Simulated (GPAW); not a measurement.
**Magnetic state of CrSBr from several starts**

Does CrSBr prefer parallel or opposed moments, or none?

Program: GPAW 26.7.0. Level of theory: PBE with U = 3.5 eV on Cr d; plane waves with GPAW's PAW setups, scalar-relativistic. Results are calculated unless marked as measured.

Experimental background.

For CrSBr, layered orthorhombic van der Waals (vapour-grown plate-shaped single crystal, 5 K), “Spin waves and magnetic exchange Hamiltonian in CrSBr” (2022, arxiv:2204.12461) gives, by single crystal neutron diffraction refinement: moment (static ordered moment per Cr) 3.56 ± 0.02 μB [refined moment exceeds the spin-only 3 muB; authors attribute the excess to a small …].

### 1. Set-up

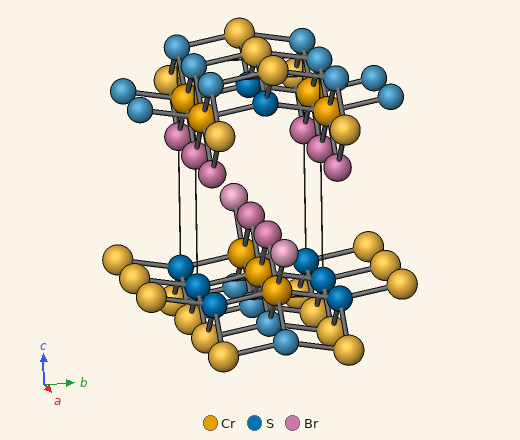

The starting structure, seen slightly off an axis (chromium orange, sulfur blue, bromine pink). 2×1×1 cells are drawn. Some periodic images of atoms are drawn too.

The cell comes from a database of computed structures and need not be the stable phase.

### 2. Run 1 (ferro ++)

The parallel start comes first: it fits the smallest cell, keeps the most symmetry and shows whether parallel moments form. A Hubbard U of customary size acts on the open shell; it was not fitted to this crystal.

order1.py reads:

```python
import json
import numpy as np
from ase import Atoms
from ase.parallel import paropen, parprint
from gpaw import GPAW

atoms = Atoms(['Cr', 'Cr', 'S', 'S', 'Br', 'Br'],
    cell=[[3.54045614, 0.0, 0.0],
         [0.0, 4.75547185, 0.0],
         [0.0, 0.0, 8.39404235]],
    scaled_positions=[[0.5, 0.0, 0.8787434],
         [0.0, 0.5, 0.1212566],
         [0.5, 0.5, 0.92950143],
         [0.0, 0.0, 0.07049857],
         [0.0, 0.0, 0.66595786],
         [0.5, 0.5, 0.33404214]],
    pbc=True,
    magmoms=[3.0, 3.0, 0.0, 0.0, 0.0, 0.0])
atoms.calc = GPAW(mode={'name': 'pw', 'ecut': 550},
    xc='PBE',
    kpts={'size': (8, 6, 4), 'gamma': True},
    occupations={'name': 'fermi-dirac', 'width': 0.1},
    convergence={'density': 1e-05, 'energy': 1e-05},
    maxiter=200,
    setups={'Cr': ':d,3.5'},
    txt='order1.txt')
e = atoms.get_potential_energy(force_consistent=True)
res = {'free_energy': e, 'energy_sigma0': atoms.get_potential_energy(), 'fermi_energy': atoms.calc.get_fermi_level()}
res['moments'] = atoms.get_magnetic_moments().tolist()
res['total'] = atoms.get_magnetic_moment()
parprint('site moments (muB):', np.round(res['moments'], 3))
parprint(f"total moment: {res['total']:.3f} muB")
parprint(f'free energy: {e:.6f} eV')
atoms.calc.write('order1.gpw')
with paropen('results.json', 'w') as f:
    json.dump(res, f)
```

Launch:

```bash
OMP_NUM_THREADS=1 mpirun -n 4 gpaw python order1.py > order1.log
```

Numbers of over 12 decimals in the logs are rounded to 6 here.

Log:

```text
site moments (muB): [ 3.052  3.052 -0.168 -0.168 -0.053 -0.053]
total moment: 6.000 muB
free energy: -32.636145 eV

--- order1.txt ---
Input parameters:
  mode=PW(ecut=550),
  convergence={'density': 1e-05, 'energy': 1e-05},
  kpts=MonkhorstPack(size=(8, 6, 4), gamma=True),
  maxiter=200,
  occupations=Occupations(name='fermi-dirac', width=0.1),
  setups={'Cr': ':d,3.5'},
  xc=XC(name='PBE')

Diagonalizing LCAO Hamiltonian
Converting LCAO to pw mode
    .--------.
   /|        |
  / |  S     |
 *  |        |
 |  |Cr      |
 |  |        |
 Br |        |
 |  |        |
 |  |  Br    |
 |  |        |
 | Cr--------.
 | /        /
 S/        /
 *--------*

Atoms  # Å, Bohr magnetons
|   | symbol |        x |        y |        z |    initial magnetic moments |
|---|--------|----------|----------|----------|-----------------------------|
| 0 |     Cr | 1.770228 | 0.000000 | 7.376209 | ( 0.0000,  0.0000,  3.0000) |
| 1 |     Cr | 0.000000 | 2.377736 | 1.017833 | ( 0.0000,  0.0000,  3.0000) |
| 2 |      S | 1.770228 | 2.377736 | 7.802274 | ( 0.0000,  0.0000,  0.0000) |
| 3 |      S | 0.000000 | 0.000000 | 0.591768 | ( 0.0000,  0.0000,  0.0000) |
| 4 |     Br | 0.000000 | 0.000000 | 5.590078 | ( 0.0000,  0.0000,  0.0000) |
| 5 |     Br | 1.770228 | 2.377736 | 2.803964 | ( 0.0000,  0.0000,  0.0000) |

Unit cell  # Å
| periodic |        x |        y |        z |  lengths |    angles |
|----------|----------|----------|----------|----------|-----------|
|      yes | 3.540456 | 0.000000 | 0.000000 | 3.540456 | 90.000000 |
|      yes | 0.000000 | 4.755472 | 0.000000 | 4.755472 | 90.000000 |
|      yes | 0.000000 | 0.000000 | 8.394042 | 8.394042 | 90.000000 |

Number of symmetries: 4

BZ-sampling:
  Number of BZ points: 192
  Number of IBZ points: 60

  Monkhorst-Pack size: [8, 6, 4]
  Monkhorst-Pack shift: [0.0625, 0.083333, 0.125]

K-points  # in reciprocal-cell coordinates
|     |                                coordinates |     weight |
|-----|--------------------------------------------|------------|
|   0 | (  0.00000000,   0.00000000,   0.00000000) | 0.00520833 |
|   1 | (  0.00000000,   0.00000000,   0.25000000) | 0.01041667 |
|   2 | (  0.00000000,   0.00000000,   0.50000000) | 0.00520833 |
|   3 | (  0.00000000,   0.16666667,   0.00000000) | 0.01041667 |
|   4 | (  0.00000000,   0.16666667,   0.25000000) | 0.02083333 |
|   5 | (  0.00000000,   0.16666667,   0.50000000) | 0.01041667 |
|   6 | (  0.00000000,   0.33333333,   0.00000000) | 0.01041667 |
|   7 | (  0.00000000,   0.33333333,   0.25000000) | 0.02083333 |
|   8 | (  0.00000000,   0.33333333,   0.50000000) | 0.01041667 |
|   9 | (  0.00000000,   0.50000000,   0.00000000) | 0.00520833 |
| ... |                                            |            |
|  59 | (  0.50000000,   0.50000000,   0.50000000) | 0.00520833 |

Plane wave coefficients: 4168
Cutoff: 550.0 eV

Spin-components: 2 (collinear spins)
Bands:           31
Projectors:      32
Spin-degeneracy: 1
Datatype:        complex128

Parallelization:
  kpt:    4
  domain: 1
  band:   1

Density:
  Valence electrons: 38.0
  Components: 2
  Grid points: [20 27 48]
  Charge: 0.0  # |e|

Potential:
  Grid points: [20 27 48]

species:
  Cr:
    name:    Chromium
    Z:       24.0
    valence: 6
    core:    18
    charge:  0.0  # [|e|]
    Hubbard: {U: 3.5,  # eV
              l: 2,
              scale: True}
    compensation charges:
      type: gauss
      rc: 0.35  # [Å]
      lmax: 2
    cutoffs:
      filter: 2.14  # [Å]
      core: 3.04  # [Å]
    projectors
    | kind |    occ | energy [eV] | rcut [Å] |
    |------|--------|-------------|----------|
    |   4s |  1.000 |      -4.007 |    1.164 |
    |   4p |  0.000 |      -0.989 |    1.217 |
    |   3d |  5.000 |      -2.913 |    1.111 |
    |    s |        |      23.205 |    1.164 |
    |    p |        |      26.223 |    1.217 |
    |    d |        |      24.299 |    1.111 |

    Using partial waves for Cr as LCAO basis

  S:
    name:    Sulfur
    Z:       16.0
    valence: 6
    core:    10
    charge:  0.0  # [|e|]
    compensation charges:
      type: gauss
      rc: 0.24  # [Å]
      lmax: 2
    cutoffs:
      filter: 1.77  # [Å]
      core: 1.66  # [Å]
    projectors
    | kind |    occ | energy [eV] | rcut [Å] |
    |------|--------|-------------|----------|
    |   3s |  2.000 |     -17.254 |    0.974 |
    |   3p |  4.000 |      -7.008 |    0.979 |
    |    s |        |       9.957 |    0.974 |
    |    p |        |      20.203 |    0.979 |
    |    d |        |       0.000 |    0.900 |

    Using partial waves for S as LCAO basis

  Br:
    name:    Bromine
    Z:       35.0
    valence: 7
    core:    28
    charge:  0.0  # [|e|]
    compensation charges:
      type: gauss
      rc: 0.35  # [Å]
      lmax: 2
    cutoffs:
      filter: 1.98  # [Å]
      core: 2.38  # [Å]
    projectors
    | kind |    occ | energy [eV] | rcut [Å] |
    |------|--------|-------------|----------|
    |   4s |  2.000 |     -20.121 |    1.111 |
    |   4p |  5.000 |      -7.861 |    1.111 |
    |    s |        |       7.091 |    1.111 |
    |    p |        |      19.351 |    1.111 |
    |    d |        |       0.000 |    1.111 |

    Using partial waves for Br as LCAO basis

Reference energy: -220684.490153  # eV

eigensolver:
  PPCG
  Converge bands: occupied
  niter=2

density mixing:
  MSR1-Mixer
  Pratt-step length: 0.05
  Maximum mixing coefficient: 0.75
  Old densities: 10
  SVD Regularization: 0.005
  Good broyden scale: 1.0
  Trust region scale: 1.0
  Backstep threshold: 4.0
  History deletion threshold: 6.0
  Fourier metric: weight=20.0, sigma=0.015

occupation numbers:
  Fermi-Dirac:
    width: 0.1000  # eV

poisson solver:
  ecut: 4400.0  # eV

xc functional:
  name: PBE with 2 nearest neighbor stencil

convergence criteria:
- Maximum integral of absolute [dens]ity change: 1e-05 electrons / valence electron
- Maximum [total energy] change in last 3 cyles: 1e-05 eV / valence electron
- Maximum integral of absolute [eigenst]ate change: 4e-08 eV^2 / valence electron
maximum number of iterations: 200

SCF iterations
|iter     |      energy | eigst |  dens |  magmom |
|---------|-------------|-------|-------|---------|
|iter:   1|  -30.279082 | +0.12 |       |  +5.9661|
|iter:   2|  -29.953667 | -1.48 | -0.69 |  +5.9720|
|iter:   3|  -31.001889 | -2.04 | -0.77 |  +5.9788|
|iter:   4|  -32.331647 | -1.53 | -0.97 |  +5.9878|
|iter:   5|  -32.603532 | -2.34 | -1.43 |  +5.9949|
|iter:   6|  -32.617904 | -2.81 | -1.98 |  +5.9975|
|iter:   7|  -32.627730 | -3.65 | -2.18 |  +6.0004|
|iter:   8|  -32.630079 | -4.15 | -2.27 |  +6.0010|
|iter:   9|  -32.634053 | -3.95 | -2.35 |  +6.0021|
|iter:  10|  -32.635408 | -4.31 | -2.62 |  +6.0008|
|iter:  11|  -32.635580 | -5.11 | -3.21 |  +6.0002|
|iter:  12|  -32.635583c| -6.05 | -3.80 |  +6.0002|
|iter:  13|  -32.635586c| -6.76 | -4.03 |  +6.0002|
|iter:  14|  -32.635589c| -7.15 | -4.24 |  +6.0002|
|iter:  15|  -32.635589c| -7.77c| -4.77 |  +6.0002|
|iter:  16|  -32.635589c| -7.94c| -5.16c|  +6.0002|

Converged in 16 steps
Energy contributions relative to reference atoms: (reference = -220684.490153)

Energy contributions:
  Kinetic:          24.715151
  Coulomb:         -30.707935
  Zero:              0.304216
  External:          0.000000
  Xc:              -26.946464
  Entropy:          -0.001112
  Spinorbit:         0.000000
  ----------------------------
  Free energy:     -32.636145
  Extrapolated:    -32.635589

dipole moment: (-34.005264, -45.675212, 0.000082)  # |e|*Ang

Total magnetic moment: (0.000000, 0.000000, 6.000228)

Local magnetic moments
|        x |        y |         z |
|----------|----------|-----------|
| 0.000000 | 0.000000 |  3.051877 |  # Cr   0
| 0.000000 | 0.000000 |  3.051878 |  # Cr   1
| 0.000000 | 0.000000 | -0.168143 |  # S    2
| 0.000000 | 0.000000 | -0.168142 |  # S    3
| 0.000000 | 0.000000 | -0.053233 |  # Br   4
| 0.000000 | 0.000000 | -0.053232 |  # Br   5

Fermi level: 3.516
Eigenvalues  # (at kpt = [0.000, 0.000, 0.000])
| band index |      eig [eV] | occ [0-1] |      eig [eV] | occ [0-1] |
|------------|---------------|-----------|---------------|-----------|
|          0 |       -11.315 |     1.000 |       -11.358 |     1.000 |
|        ... |               |           |               |           |
|         11 |        -0.086 |     1.000 |         1.368 |     1.000 |
|         12 |         0.412 |     1.000 |         1.581 |     1.000 |
|         13 |         0.495 |     1.000 |         2.393 |     1.000 |
|         14 |         0.509 |     1.000 |         2.865 |     0.999 |
|         15 |         0.933 |     1.000 |         2.962 |     0.996 |
|         16 |         1.484 |     1.000 |         5.811 |     0.000 |
|         17 |         1.514 |     1.000 |         6.163 |     0.000 |
|         18 |         2.225 |     1.000 |         6.250 |     0.000 |
|         19 |         2.475 |     1.000 |         6.806 |     0.000 |
|         20 |         2.957 |     0.996 |         6.874 |     0.000 |
|         21 |         3.118 |     0.982 |         7.276 |     0.000 |
|         22 |         4.144 |     0.002 |         7.411 |     0.000 |
|         23 |         4.185 |     0.001 |         7.442 |     0.000 |
|         24 |         5.386 |     0.000 |         7.472 |     0.000 |
|         25 |         5.538 |     0.000 |         7.542 |     0.000 |
|         26 |         8.397 |     0.000 |         8.731 |     0.000 |
|        ... |               |           |               |           |
|         30 |        11.046 |     0.000 |        11.661 |     0.000 |

Gap: 0.935 eV
Transition (v -> c):
  (s=0, k=0, n=21, [0.00, 0.00, 0.00]) -> (s=0, k=48, n=22, [0.50, 0.00, 0.00])
Direct/indirect transitions are different
Direct gap: 1.027 eV
Transition at: (s=0, k=0, n=21, [0.00, 0.00, 0.00])
```

Elapsed: 80 s, on 4 MPI ranks of Arm Neoverse V2, shared host; peak memory 1.2 GiB; 5.3 min of CPU time.

Spin moment in the augmentation sphere by atom:

| atom | spin moment in the augmentation sphere (μB) |
| --- | --- |
| Cr1 | 3.05 |
| Cr2 | 3.05 |
| S3 | -0.17 |
| S4 | -0.17 |
| Br5 | -0.05 |
| Br6 | -0.05 |

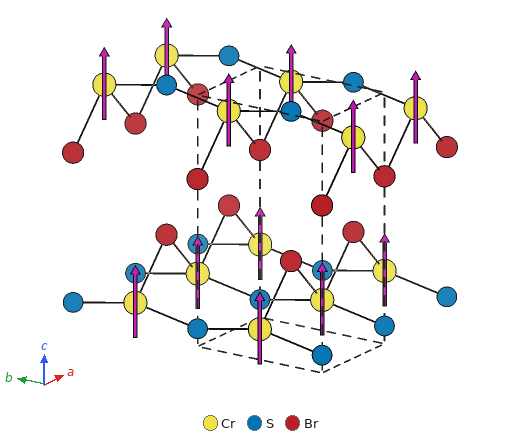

Spin moment in the augmentation sphere as arrows, the longest 3.05 μB. Up and down stand for the sign. Arrows give size and sign along the axis of quantisation, drawn up and down the page. 2×2×1 cells are drawn. Some periodic images of atoms are drawn too.

This step gave:

| Property | Result |
| --- | --- |
| magnetization | 6.000 μB |
| final state | ferromagnetic |

After 16 cycles the largest moment stands at 3.05 μB.

### 3. Start 2: antiferro +-

Reversing part of the moments tests the sign of the couplings between them.

order2.py is the script of step 2 with these lines changed:

```diff
@@ -17,3 +17,3 @@
     pbc=True,
-    magmoms=[3.0, 3.0, 0.0, 0.0, 0.0, 0.0])
+    magmoms=[3.0, -3.0, 0.0, 0.0, 0.0, 0.0])
 atoms.calc = GPAW(mode={'name': 'pw', 'ecut': 550},
@@ -25,3 +25,3 @@
     setups={'Cr': ':d,3.5'},
-    txt='order1.txt')
+    txt='order2.txt')
 e = atoms.get_potential_energy(force_consistent=True)
@@ -33,3 +33,3 @@
 parprint(f'free energy: {e:.6f} eV')
-atoms.calc.write('order1.gpw')
+atoms.calc.write('order2.gpw')
 with paropen('results.json', 'w') as f:
```

Launch:

```bash
OMP_NUM_THREADS=1 mpirun -n 4 gpaw python order2.py > order2.log
```

Log:

```text
site moments (muB): [ 3.006 -3.006  0.029 -0.029 -0.043  0.043]
total moment: -0.000 muB
free energy: -32.539196 eV

--- order2.txt ---
Input parameters:
  mode=PW(ecut=550),
  convergence={'density': 1e-05, 'energy': 1e-05},
  kpts=MonkhorstPack(size=(8, 6, 4), gamma=True),
  maxiter=200,
  occupations=Occupations(name='fermi-dirac', width=0.1),
  setups={'Cr': ':d,3.5'},
  xc=XC(name='PBE')

Diagonalizing LCAO Hamiltonian
Converting LCAO to pw mode
    .--------.
   /|        |
  / |  S     |
 *  |        |
 |  |Cr      |
 |  |        |
 Br |        |
 |  |        |
 |  |  Br    |
 |  |        |
 | Cr--------.
 | /        /
 S/        /
 *--------*

Atoms  # Å, Bohr magnetons
|   | symbol |        x |        y |        z |    initial magnetic moments |
|---|--------|----------|----------|----------|-----------------------------|
| 0 |     Cr | 1.770228 | 0.000000 | 7.376209 | ( 0.0000,  0.0000,  3.0000) |
| 1 |     Cr | 0.000000 | 2.377736 | 1.017833 | ( 0.0000,  0.0000, -3.0000) |
| 2 |      S | 1.770228 | 2.377736 | 7.802274 | ( 0.0000,  0.0000,  0.0000) |
| 3 |      S | 0.000000 | 0.000000 | 0.591768 | ( 0.0000,  0.0000,  0.0000) |
| 4 |     Br | 0.000000 | 0.000000 | 5.590078 | ( 0.0000,  0.0000,  0.0000) |
| 5 |     Br | 1.770228 | 2.377736 | 2.803964 | ( 0.0000,  0.0000,  0.0000) |

Unit cell  # Å
| periodic |        x |        y |        z |  lengths |    angles |
|----------|----------|----------|----------|----------|-----------|
|      yes | 3.540456 | 0.000000 | 0.000000 | 3.540456 | 90.000000 |
|      yes | 0.000000 | 4.755472 | 0.000000 | 4.755472 | 90.000000 |
|      yes | 0.000000 | 0.000000 | 8.394042 | 8.394042 | 90.000000 |

Number of symmetries: 4

BZ-sampling:
  Number of BZ points: 192
  Number of IBZ points: 60

  Monkhorst-Pack size: [8, 6, 4]
  Monkhorst-Pack shift: [0.0625, 0.083333, 0.125]

Plane wave coefficients: 4168
Cutoff: 550.0 eV

Spin-components: 2 (collinear spins)
Bands:           27
Projectors:      32
Spin-degeneracy: 1
Datatype:        complex128

Parallelization:
  kpt:    4
  domain: 1
  band:   1

Density:
  Valence electrons: 38.0
  Components: 2
  Grid points: [20 27 48]
  Charge: 0.0  # |e|

Potential:
  Grid points: [20 27 48]

[... setups left out ...]
Reference energy: -220684.490153  # eV

eigensolver:
  PPCG
  Converge bands: occupied
  niter=2

density mixing:
  MSR1-Mixer
  Pratt-step length: 0.05
  Maximum mixing coefficient: 0.75
  Old densities: 10
  SVD Regularization: 0.005
  Good broyden scale: 1.0
  Trust region scale: 1.0
  Backstep threshold: 4.0
  History deletion threshold: 6.0
  Fourier metric: weight=20.0, sigma=0.015

occupation numbers:
  Fermi-Dirac:
    width: 0.1000  # eV

poisson solver:
  ecut: 4400.0  # eV

xc functional:
  name: PBE with 2 nearest neighbor stencil

convergence criteria:
- Maximum integral of absolute [dens]ity change: 1e-05 electrons / valence electron
- Maximum [total energy] change in last 3 cyles: 1e-05 eV / valence electron
- Maximum integral of absolute [eigenst]ate change: 4e-08 eV^2 / valence electron
maximum number of iterations: 200

SCF iterations
|iter     |      energy | eigst |  dens |  magmom |
|---------|-------------|-------|-------|---------|
|iter:   1|  -30.191702 | +0.16 |       |  -0.0000|
|iter:   2|  -29.861498 | -1.43 | -0.73 |  -0.0000|
|iter:   3|  -30.960239 | -1.89 | -0.81 |  +0.0000|
|iter:   4|  -32.277191 | -1.39 | -1.02 |  -0.0000|
|iter:   5|  -32.507155 | -2.19 | -1.49 |  +0.0000|
|iter:   6|  -32.522370 | -2.73 | -2.02 |  +0.0000|
|iter:   7|  -32.530658 | -3.48 | -2.19 |  +0.0000|
|iter:   8|  -32.536826 | -3.62 | -2.31 |  -0.0000|
|iter:   9|  -32.538328 | -4.16 | -2.63 |  +0.0000|
|iter:  10|  -32.538382 | -4.59 | -2.81 |  -0.0000|
|iter:  11|  -32.538606c| -4.79 | -3.11 |  +0.0000|
|iter:  12|  -32.538614c| -6.00 | -3.83 |  +0.0000|
|iter:  13|  -32.538616c| -6.62 | -4.23 |  -0.0000|
|iter:  14|  -32.538617c| -7.16 | -4.57 |  +0.0000|
|iter:  15|  -32.538617c| -7.77c| -4.95 |  +0.0000|
|iter:  16|  -32.538617c| -7.84c| -5.22c|  -0.0000|

Converged in 16 steps
Energy contributions relative to reference atoms: (reference = -220684.490153)

Energy contributions:
  Kinetic:          24.803882
  Coulomb:         -30.777094
  Zero:              0.304604
  External:          0.000000
  Xc:              -26.869429
  Entropy:          -0.001158
  Spinorbit:         0.000000
  ----------------------------
  Free energy:     -32.539196
  Extrapolated:    -32.538617

dipole moment: (-34.006384, -45.676716, 0.000087)  # |e|*Ang

Total magnetic moment: (0.000000, 0.000000, -0.000000)

Local magnetic moments
|        x |        y |         z |
|----------|----------|-----------|
| 0.000000 | 0.000000 |  3.005749 |  # Cr   0
| 0.000000 | 0.000000 | -3.005748 |  # Cr   1
| 0.000000 | 0.000000 |  0.029405 |  # S    2
| 0.000000 | 0.000000 | -0.029406 |  # S    3
| 0.000000 | 0.000000 | -0.042939 |  # Br   4
| 0.000000 | 0.000000 |  0.042938 |  # Br   5

Fermi level: 3.497
Eigenvalues  # (at kpt = [0.000, 0.000, 0.000])
| band index |      eig [eV] | occ [0-1] |      eig [eV] | occ [0-1] |
|------------|---------------|-----------|---------------|-----------|
|          0 |       -11.349 |     1.000 |       -11.349 |     1.000 |
|        ... |               |           |               |           |
|         11 |         0.973 |     1.000 |         0.973 |     1.000 |
|         12 |         1.082 |     1.000 |         1.082 |     1.000 |
|         13 |         1.203 |     1.000 |         1.203 |     1.000 |
|         14 |         1.545 |     1.000 |         1.545 |     1.000 |
|         15 |         1.845 |     1.000 |         1.845 |     1.000 |
|         16 |         2.472 |     1.000 |         2.472 |     1.000 |
|         17 |         2.987 |     0.994 |         2.987 |     0.994 |
|         18 |         3.034 |     0.990 |         3.034 |     0.990 |
|         19 |         4.063 |     0.003 |         4.063 |     0.003 |
|         20 |         5.540 |     0.000 |         5.540 |     0.000 |
|         21 |         6.173 |     0.000 |         6.173 |     0.000 |
|         22 |         6.598 |     0.000 |         6.598 |     0.000 |
|         23 |         6.807 |     0.000 |         6.807 |     0.000 |
|         24 |         7.345 |     0.000 |         7.345 |     0.000 |
|         25 |         7.409 |     0.000 |         7.409 |     0.000 |
|         26 |         8.516 |     0.000 |         8.516 |     0.000 |

Gap: 1.019 eV
Transition (v -> c):
  (s=1, k=0, n=18, [0.00, 0.00, 0.00]) -> (s=0, k=2, n=19, [0.00, 0.00, 0.50])
Direct/indirect transitions are different
Direct gap: 1.029 eV
Transition at: (s=1->0, k=0, n=18, [0.00, 0.00, 0.00])
```

The job ended after 70 s (4 MPI ranks; peak memory 1.2 GiB; 4.6 min of CPU time).

Spin moment in the augmentation sphere by atom:

| atom | spin moment in the augmentation sphere (μB) |
| --- | --- |
| Cr1 | 3.01 |
| Cr2 | -3.01 |
| S3 | 0.03 |
| S4 | -0.03 |
| Br5 | -0.04 |
| Br6 | 0.04 |

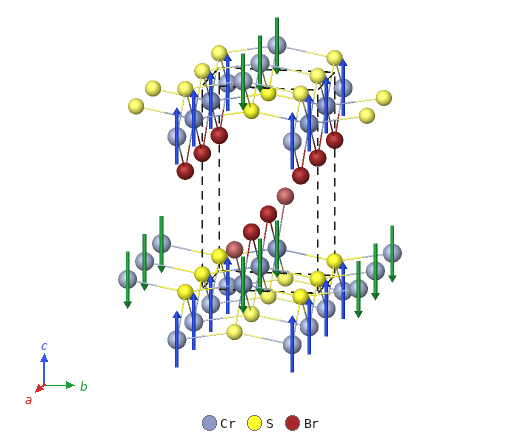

Spin moment in the augmentation sphere as arrows, the longest 3.01 μB. Up and down stand for the sign. Arrows give size and sign along the axis of quantisation, drawn up and down the page. The two directions have two colours. 2×1×1 cells are drawn. Some periodic images of atoms are drawn too.

This step gave:

```yaml
magnetization: 0 μB
final_state: antiferromagnetic
```

It lies 48.5 meV a seeded atom over the first start, and its largest moment is 3.01 μB against 3.05 μB.

(Part 1 of 2 ends here.)

[Logs and program files are shortened in this print: banners, set-up blocks, solver, clock and traceback lines can be left out without a mark of their own.]

[Logs are printed without paths, hosts, clocks, repeated set-up lines and the standing remarks that a program may print on its own settings, such as how far it seeks lower states.]

[Hosts, paths, dates, database ids (printed as entryN), source tags and the programs' standing remarks are cut or masked in the printed files.]

[Where a cell is said to come from a database of computed structures, the database is the Materials Project.]
